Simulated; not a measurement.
**What other settings do to the phonons of CsI (Pm-3m)**

Which inputs matter for the phonons of CsI (Pm-3m), and which break the run?

Main program and level: unnamed code; DFT PBEsol, scalar-relativistic, plane waves, PAW.

## Step 1: Set-up

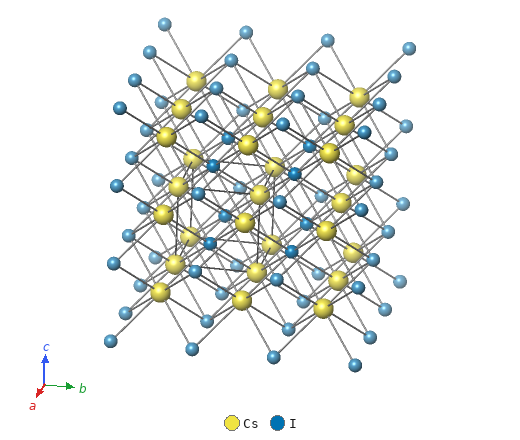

Start, viewed slightly off an axis; caesium yellow, iodine blue. 2×2×2 cells are drawn. Some periodic images of atoms are drawn too.

## Step 2: The dispersion

The cell comes from relaxations at this level that are not shown. Stability and thermal properties need the whole zone. Linear response on a 2×2×2 q mesh gives force constants as far as a supercell of that size would.

input.yaml reads:

```yaml
crystal:
  lattice:
    - [4.5070982823, 0.0, 0.0]
    - [0.0, 4.5070982823, 0.0]
    - [0.0, 0.0, 4.5070982823]
  atoms:
    - { symbol: Cs, position: [0.0, 0.0, 0.0] }
    - { symbol: I, position: [0.5, 0.5, 0.5] }
kpoints:
  mp_grid: { grid: [6, 6, 6] }
hamiltonian:
  xc: pbesol
scf:
  occupations: { method: fixed }
output:
  eigenvalues: true
phonons:
  method: dfpt
  dielectric: true
  rigid_motions: translations
  raman: true
  qmesh: [2, 2, 2]
  temperatures: { t_max: 1000, t_step: 50 }
  qpath:
    path:
      - [[0.0, 0.0, 0.0], [0.0, 0.5, 0.0], [0.5, 0.5, 0.0], [0.0, 0.0, 0.0], [0.5, 0.5, 0.5], [0.0, 0.5, 0.0]]
      - [[0.5, 0.5, 0.5], [0.5, 0.5, 0.0]]
    npoints: 10
```

The run is started by

```sh
$ dft run input.yaml --threads 4 --pin off --max-ram 7168MiB --backend cpu --events-out ev --progress --plain --runs-dir out
```

Numbers of over 12 decimals in the logs are rounded to 6 here.

The log of the run:

```text
Engine: dft, x86_64-unknown-linux-gnu
Pseudopotentials: kind: paw
Pseudopotential: Cs, paw, valence charge 9, recommended cutoff 420 eV (normal), Cs.paw
Pseudopotential: I, paw, valence charge 17, recommended cutoff 420 eV (normal), I.paw
Functional definition: PBEsol
  exchange = pbesol_x
  correlation = pbesol_c
Crystal: 2 atoms, lattice volume = 91.557 Å³
Basis set: ecut = 420 eV, 1791 PW (Γ), exchange–correlation on 64×64×64 points (8 copies of the dense FFT grid, shifted against one another)
Bands: 17, of which v1, the nominal top of the filled ones, is band 13 counted from 1 (12 counted from 0)
Symmetry: 48 space group operations
k-points: 40 of 216 (irreducible under 8 space group operations, time reversal used)
Non-local potential: Cs, projectors of the file, l = 0: 3, l = 1: 2, l = 2: 2, l = 3: 2
Non-local potential: I, projectors of the file, l = 0: 2, l = 1: 2, l = 2: 2, l = 3: 2
PAW form: soft (Blöchl's): semilocal exchange-correlation on the pseudo side does not see the compensation charge
PAW frozen core: Cs, regenerated for the run's functional, and the local potential with it (the file was generated under x = pbe(κ = 0.804, μ = 0.219515), c = pbe(β = 0.066725))
PAW frozen core: I, regenerated for the run's functional, and the local potential with it (the file was generated under x = pbe(κ = 0.804, μ = 0.219515), c = pbe(β = 0.066725))
PAW one-centre angular grid: Cs, 194 points (default); XC on 64 Gauss nodes
PAW one-centre angular grid: I, 590 points (default); XC on 64 Gauss nodes
Initial density: superposition of atomic densities (neutral atoms: chi_scale 0, normalization atom), corrected by the library's trained network
Initial wavefunctions: pseudopotential atomic-orbital guess
Functional: x = pbesol(κ = 0.804, μ = 0.123457), c = pbesol(β = 0.046)
SCF iter   1: F=—  HF=-13021.172272 eV  |F-HF|=—  |Δ(HF+E_count)|=         —  Δρ=1.66e-3  dr2=3.14e-3  ethr=1.77e-3  ⟨swp⟩=6.0  Hψ=3215  notcnv=0  defer=69
preconditioner: auto → Resta (q_TF=auto, 2.212 Å⁻¹)  ε∞=2.8  [insulator: Δε(μ)=3.835 eV  Ē_g=10.818 eV  n_scr=18 (ndim 8)  ℏωp=14.5 eV  f_vac=0.008  ε∞_Penn≈2.8]
SCF iter   2: F=—  HF=-13021.172373 eV  |F-HF|=—  |Δ(HF+E_count)|=   1.00e-4  Δρ=9.03e-4  dr2=8.27e-4  ethr=1.21e-5  ⟨swp⟩=3.1  Hψ=1495  notcnv=0  defer=76
SCF iter   3: F=—  HF=-13021.172808 eV  |F-HF|=—  |Δ(HF+E_count)|=   4.35e-4  Δρ=1.97e-4  dr2=3.84e-5  ethr=3.18e-6  ⟨swp⟩=2.0  Hψ=1047  notcnv=0  defer=75
SCF iter   4: F=—  HF=-13021.172856 eV  |F-HF|=—  |Δ(HF+E_count)|=   4.83e-5  Δρ=2.36e-5  dr2=4.93e-7  ethr=1.48e-7  ⟨swp⟩=2.0  Hψ=990  notcnv=0  defer=75
SCF iter   5: F=—  HF=-13021.172855 eV  |F-HF|=—  |Δ(HF+E_count)|=   7.32e-7  Δρ=6.20e-6  dr2=3.67e-8  ethr=1.89e-9  ⟨swp⟩=2.0  Hψ=1200  notcnv=0  defer=67
SCF iter   6: F=—  HF=-13021.172855 eV  |F-HF|=—  |Δ(HF+E_count)|=   1.69e-8  Δρ=1.27e-6  dr2=1.90e-9  ethr=1.41e-10  ⟨swp⟩=2.0  Hψ=1200  notcnv=0  defer=67
SCF iter   7: F=-13021.172855 eV  HF=-13021.172855 eV  |F-HF|=2.55e-11  |Δ(HF+E_count)|=   1.32e-9  Δρ=1.92e-7  dr2=4.18e-11  ethr=1.00e-12  ⟨swp⟩=9.8  Hψ=5220  notcnv=0
SCF 1 converged in 7 iterations: F = -13021.172855 eV  dr2 = 4.18e-11
  greatest PAW one-centre occupation: 0.999 electrons in one spin orbital (limit 2), on the I atom at site 1 (counted from 0), in its partial waves of l = 2
DFPT response loops at Γ: preconditioner auto → none (the input reference at scf.mixing.eps_inf says where Resta's filter doesn't serve); β = 0.50; Broyden in place of MSR1
── the response to a field inside a basis, on 8×8×8 k-points: an SCF that follows is theirs, and a resumed run solves both again ──
Bands: 14, of which v1, the nominal top of the filled ones, is band 13 counted from 1 (12 counted from 0)
k-points: 20
Initial density: handed on by an earlier stage of this run
Initial wavefunctions: pseudopotential atomic-orbital guess (no wavefunctions were taken with the density)
Eigensolver: Dense (20 Hₖ)
SCF iter   1: F=—  HF=-13021.170997 eV  |F-HF|=—  |Δ(HF+E_count)|=         —  Δρ=5.31e-5  dr2=4.63e-7  ethr=1.00e-1
preconditioner: auto → Resta (q_TF=auto, 2.212 Å⁻¹)  ε∞=3.1  [insulator: Δε(μ)=4.226 eV  Ē_g=9.946 eV  n_scr=18 (ndim 8)  ℏωp=14.5 eV  f_vac=0.007  ε∞_Penn≈3.1]
SCF iter   2: F=—  HF=-13021.170998 eV  |F-HF|=—  |Δ(HF+E_count)|=   7.85e-7  Δρ=2.68e-5  dr2=1.25e-7  ethr=1.78e-9
SCF iter   3: F=—  HF=-13021.170998 eV  |F-HF|=—  |Δ(HF+E_count)|=   3.69e-7  Δρ=4.46e-6  dr2=6.41e-9  ethr=4.80e-10
SCF iter   4: F=—  HF=-13021.170998 eV  |F-HF|=—  |Δ(HF+E_count)|=   1.17e-8  Δρ=4.59e-7  dr2=3.48e-10  ethr=2.46e-11
SCF iter   5: F=-13021.170998 eV  HF=-13021.170998 eV  |F-HF|=2.18e-11  |Δ(HF+E_count)|=  2.26e-10  Δρ=1.12e-7  dr2=1.57e-11  ethr=1.34e-12
SCF 1 converged in 5 iterations: F = -13021.170998 eV  dr2 = 1.57e-11
DFPT response loops at Γ: mixed as the last ones told, above
DFPT response loops at Γ: mixed as the last ones told, above
NSCF: frozen V_eff on 20 k-points
NSCF: frozen V_eff on 128 k-points
DFPT response loops at q = (0, 0, -0.5) (fractional): preconditioner auto → Resta (q_TF=auto, 2.212 Å⁻¹)  ε∞=4.0 (no band partly filled); β = 1.00, the filter's whole step (`scf.mixing.beta` (0.50) is not read by the response loops at its default; to damp them type it under 1.00, their step now; it binds the ground state too); Broyden in place of MSR1
NSCF: frozen V_eff on 128 k-points
DFPT response loops at q = (0, -0.5, -0.5) (fractional): mixed as the last ones told, above
NSCF: frozen V_eff on 80 k-points
DFPT response loops at q = (-0.5, -0.5, -0.5) (fractional): preconditioner auto → none (the input reference at scf.mixing.eps_inf says where Resta's filter doesn't serve); β = 0.50; Broyden in place of MSR1
SCF converged after 7 iterations
Free energy (F): -13021.172855 eV
Harris-Foulkes:  -13021.172855 eV  (|F-HF|=2.55e-11)
Internal energy: -13021.172855 eV  (E = F + TS)
E sigma→0 (E₀):  -13021.172855 eV
Fermi energy:    4.228317 eV
--- Per-component energies (eV) ---
  E_band       = -427.843141
  E_kinetic    = 332.272380
  E_local      = -2405.713504  (includes V_loc(G=0)·N_el)
  E_nonlocal   = -57.073440
  E_hartree    = 1199.084381
  E_xc         = -300.492938
  E_vxc        = -255.442478  (∫ρ·V_xc dr)
  E_paw        = -9720.812733  (= ΣΔE_a)
  E_vpaw       = -440.055137  (= ΣTr[D̂ρ^β])
  E_aug_tail   = 0.000014  (compensation charges beyond the density's cutoff)
  E_ewald      = -2068.993318
  E_core_change = 0.556302  (= ΣΔE_core)
  E_smearing   = -0.000000  (= −TS)
  E_closure    = 0.000000  (closes the sum)
  Σ components = -13021.172855   (vs F -13021.172855, Δ=0.00e0)
--- Band table (eV; the first three rows and the last of 40) ---
  k-point 0: bands = [... 9 lower, -2.7445, 4.1492, 4.1492, 4.1492, 8.0736, 8.2611, 8.2611, 12.0810]
  k-point 1: bands = [... 9 lower, -2.7254, 3.6279, 4.1045, 4.1045, 8.4325, 8.6494, 8.9515, 11.9713]
  k-point 2: bands = [... 9 lower, -2.6866, 2.8565, 4.0121, 4.0121, 8.9096, 9.8646, 10.3505, 11.6081]
  k-point 39: bands = [... 9 lower, -3.0317, 2.8016, 2.8016, 2.8016, 11.4279, 11.4279, 11.4279, 12.2418]
--- Phonons (Γ-DFPT): 2 representative perturbations + reference, on 40 of 216 k-points (Σ response iterations 5) ---
  k mesh reduced under 8 symmetry operations, with k and −k counted as one. Each operation leaves every solved perturbation unchanged. A smaller set is not considered because the run solves the response to a homogeneous field
  ASR residual: 5.420e-5 → 0.000e0 eV/Å²; symmetrization residual: 4.463e-5 eV/Å²
  ASR residual per site (eV/Å²): 1.94e-5 5.42e-5
  Γ frequencies (cm⁻¹): 0.00 0.00 0.00 58.32 58.32 58.32
  ε∞ (high-frequency dielectric tensor):
        3.498227     0.000000     0.000000
        0.000000     3.498227     0.000000
        0.000000     0.000000     3.498227
  ε⁰ (static dielectric tensor: ions relaxed, cell fixed):
        7.756386     0.000000     0.000000
        0.000000     7.756386     0.000000
        0.000000     0.000000     7.756386
  ε⁰ − ε∞ (ionic part):
        4.258158     0.000000     0.000000
        0.000000     4.258158     0.000000
        0.000000     0.000000     4.258158
  softest optical mode at Γ: 58.32 cm⁻¹; the repairs (sum rule, projections) moved no ω² at Γ by more than (0.83 cm⁻¹)²
  Born effective charges Z* (e; rows j = field, columns β = displacement):
    site 0:
         1.32264    0.00000    0.00000
         0.00000    1.32264    0.00000
         0.00000    0.00000    1.32264
    site 1:
        -1.32264   -0.00000    0.00000
        -0.00000   -1.32264    0.00000
         0.00000    0.00000   -1.32264
  Z* charge neutrality: 3.311e-4 e pre-enforcement
  solved inside a basis spanned on kpoints, on 8×8×8 k-points transformed towards the longest dipole: ε∞ is read to err by 8.1e-3, Z* by 1.8e-2 e (field_mesh: kpoints solves on kpoints); Z* is corrected for what the basis lacks
  Raman tensors (in the event stream and the table raman_tensors.tsv): an entry may err by 7.4e-4 Å², one of the second-order susceptibility by 3.5e-20 pm/V (basis, points and sum rule); their sum over the sites missed zero by 6.353e-21 Å² ahead of its enforcement
  optical modes at Γ without the LO–TO term, one row a degenerate level:
      ω (cm⁻¹)  modes    IR ((D/Å)²/amu)  static Raman (Å⁴/amu)  depolarisation
         58.32      3             1.8651                 0.0000               —
  optical modes at Γ + LO–TO along q̂ = [1.0000, 0.0000, 0.0000]:
      ω (cm⁻¹)  modes    IR ((D/Å)²/amu)  static Raman (Å⁴/amu)  depolarisation
         58.32      2             1.2434                 0.0000               —
         86.84      1             0.6217                 0.0000               —
  optical modes at Γ + LO–TO along q̂ = [0.0000, 1.0000, 0.0000]:
      ω (cm⁻¹)  modes    IR ((D/Å)²/amu)  static Raman (Å⁴/amu)  depolarisation
         58.32      2             1.2434                 0.0000               —
         86.84      1             0.6217                 0.0000               —
  optical modes at Γ + LO–TO along q̂ = [0.0000, 0.0000, 1.0000]:
      ω (cm⁻¹)  modes    IR ((D/Å)²/amu)  static Raman (Å⁴/amu)  depolarisation
         58.32      2             1.2434                 0.0000               —
         86.84      1             0.6217                 0.0000               —
--- Phonons (arbitrary-q DFPT): 4 irreducible q on the 2×2×2 mesh ---
  q = [0.0000, 0.0000, 0.0000] (star 1, of the zone-centre solve; hermiticity 1.10e-4, symmetrization 5.24e-12): -0.00 0.00 0.00 58.32 58.32 58.32
  q = [0.0000, 0.0000, -0.5000] (star 3, 4 solved perturbations in 208 linear systems a pass and spin channel, the states on 64 of 216 k-point pairs; hermiticity 3.59e-9, symmetrization 2.00e-9): 38.26 38.26 43.89 43.89 67.27 68.34
  q = [0.0000, -0.5000, -0.5000] (star 3, 4 solved perturbations in 208 linear systems a pass and spin channel, the states on 64 of 216 k-point pairs; hermiticity 2.96e-5, symmetrization 1.01e-9): 35.68 40.26 40.66 40.66 66.73 66.73
  q = [-0.5000, -0.5000, -0.5000] (star 1, 2 solved perturbations on 40 of 216 k-point pairs; hermiticity 5.91e-13, symmetrization 5.66e-12): 51.86 51.86 51.86 58.63 58.63 58.63
  sum rule: each row above includes the acoustic sum rule's correction from the zone centre's row sums; it moved no ω² by more than (0.34 cm⁻¹)²
  mesh force constants: q→R imaginary residual 1.59e-17; ASR residual 5.420e-5 → 0.000e0 eV/Å²; symmetrization residual 8.882e-16 eV/Å²
  interpolated dispersion: 63 rows × 6 modes
  density of states and harmonic sums: on the 14×14×14 q-mesh, interpolated from the force constants of a 2×2×2 supercell (with the dipole–dipole term)
  largest difference from the sums on the solved wave vectors: F 1.06e-1 eV, S 1.38e-4 and C_V 3.22e-5 eV/K
  zero-point energy: 0.018384 eV/cell   skipped modes (ω ≤ 0): 3   left out of the sums: 1.82e-4 of the cell's modes: C_V's classical limit lies that fraction below 3 k_B per atom; for a crystal, a wire or a layer, F and S can be off by more, and a phonons.interpolated_qmesh denser along its periods is the remedy for the sampling
```

It took 1.9 min on 4 threads of Intel Xeon 6975P-C (Granite Rapids), shared host; peak memory 0.93 GiB; 5 min of CPU time.

Numbers from this step:

```yaml
gap_on_the_k_mesh: 3.845 eV
volume_per_atom: 45.78 Å³
sum_rule_residual_before_enforcement: 5.42e-5 eV/Å²
miss_of_the_charge_sum_rule: 3.31e-4 e
estimated_error_of_the_dielectric_tensor: 0.008105
estimated_error_of_the_born_charges: 0.01769 e
lowest_frequency_on_the_path: 0 cm⁻¹
point_group: m-3m
highest_frequency_on_the_path_or_at_a_solved_wavevector: 86.8 cm⁻¹
mean_frequency: 49.4 cm⁻¹
debye_temperature_second_moment: 95 K
logarithmic_mean_frequency: 47.3 cm⁻¹
highest_optical_mode_at_the_zone_centre_no_lo_to_term: 58.32 cm⁻¹
lowest_optical_zone_centre_mode: 58.32 cm⁻¹
mean_high_frequency_dielectric_constant: 3.498
largest_born_charge_third_of_the_trace: 1.323 e
```

Frequencies (cm⁻¹) solved at each irreducible wavevector; negative means imaginary. Frequencies by wavevector, by row:

```
q in reciprocal lattice units  star  mode 1  mode 2  mode 3  mode 4  mode 5  mode 6
                        0 0 0     1       0       0       0    58.3    58.3    58.3
                     0 0 -0.5     3    38.3    38.3    43.9    43.9    67.3    68.3
                  0 -0.5 -0.5     3    35.7    40.3    40.7    40.7    66.7    66.7
               -0.5 -0.5 -0.5     1    51.9    51.9    51.9    58.6    58.6    58.6
```

Symmetry leaves 4 wavevectors to solve. The lowest mode among them, the acoustic zeros apart, lies at q = (0, -0.5, -0.5) and is real, 35.7 cm⁻¹.

[end of part 1 of 3]

[Logs are printed without paths, hosts, clocks, repeated set-up lines and the standing remarks that a program may print on its own settings, such as how far it seeks lower states.]

[Hosts, paths, dates, database ids (printed as entryN), source tags and the programs' standing remarks are cut or masked in the printed files.]
